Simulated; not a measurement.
# Atoms in MgS

Niningerite (MgS), cubic, space group Fm3̄m (No. 225); a = 5.182 Å. This is the relaxed structure, by PBEsol.

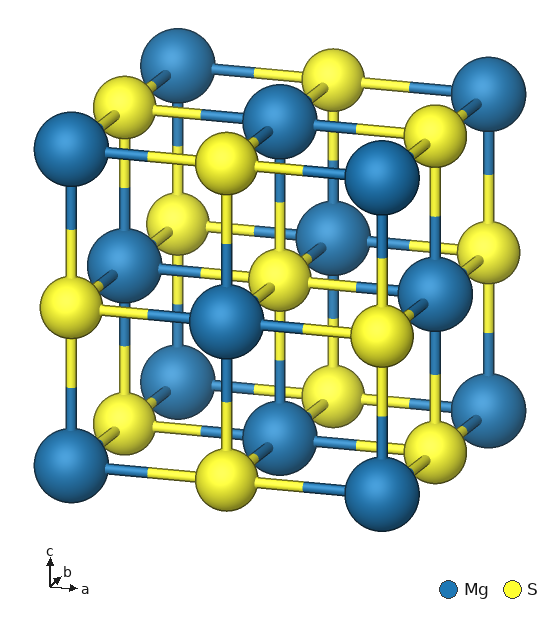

An atom on a face belongs half to this cell, one on an edge a quarter and one at a corner an eighth, since the neighbouring cells share it. That gives:

```
element        place  drawn  share of each  atoms
     Mg  at a corner      8            1/8      1
     Mg    on a face      6            1/2      3
      S   on an edge     12            1/4      3
      S       inside      1              1      1
```

So the cell holds 4 Mg and 4 S, which is four formula units of MgS.

Its volume is 139.15 Å³ and the atoms in it weigh 225.46 u, so the density is 225.46 × 1.6605 / 139.15 = 2.69 g/cm³.

Run time: 0.88 s on 4 threads of Arm Neoverse V1, shared host (cell relaxation, PBEsol, MgS, 2 atoms, k-mesh 7×7×7, cutoff 420 eV).
